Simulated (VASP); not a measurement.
# MgCo₃C: crystal structure

MgCo₃C (space group Pm3̄m, No. 221); a = 3.729 Å. The picture shows the structure after relaxing cell and atoms with PBEsol in VASP.

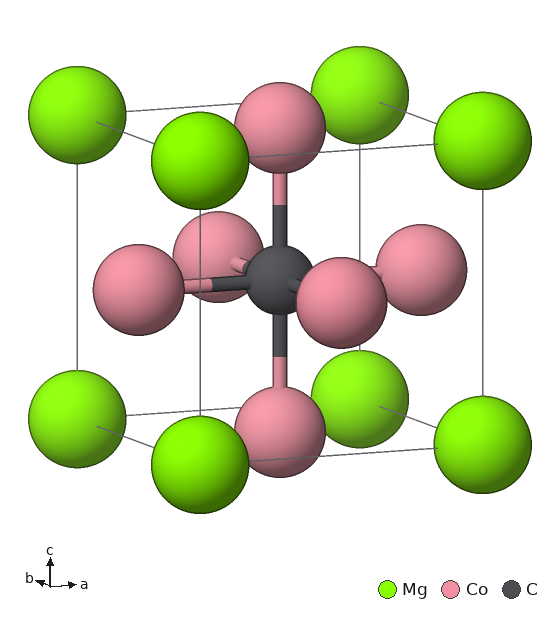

An atom on a face belongs half to this cell, one on an edge a quarter and one at a corner an eighth, since the neighbouring cells share it. That gives:

| element | place | drawn | share of each | atoms |
| --- | --- | --- | --- | --- |
| Mg | at a corner | 8 | 1/8 | 1 |
| Co | on a face | 6 | 1/2 | 3 |
| C | inside | 1 | 1 | 1 |

So the cell holds 1 Mg, 3 Co and 1 C, which is one formula unit of MgCo₃C.

Its volume is 51.84 Å³ and the atoms in it weigh 213.12 u, so the density is 213.12 × 1.6605 / 51.84 = 6.83 g/cm³.

The structure is taken as given: this run doesn't tell whether it is the form that the compound takes at room conditions.

Run time: 55 s on 8 MPI ranks of Intel Xeon 6975P-C (Granite Rapids), shared host (VASP, cell relaxation, PBEsol, spin-polarised, MgCo3C, 5 atoms, k-mesh 8×8×8, cutoff 520 eV).
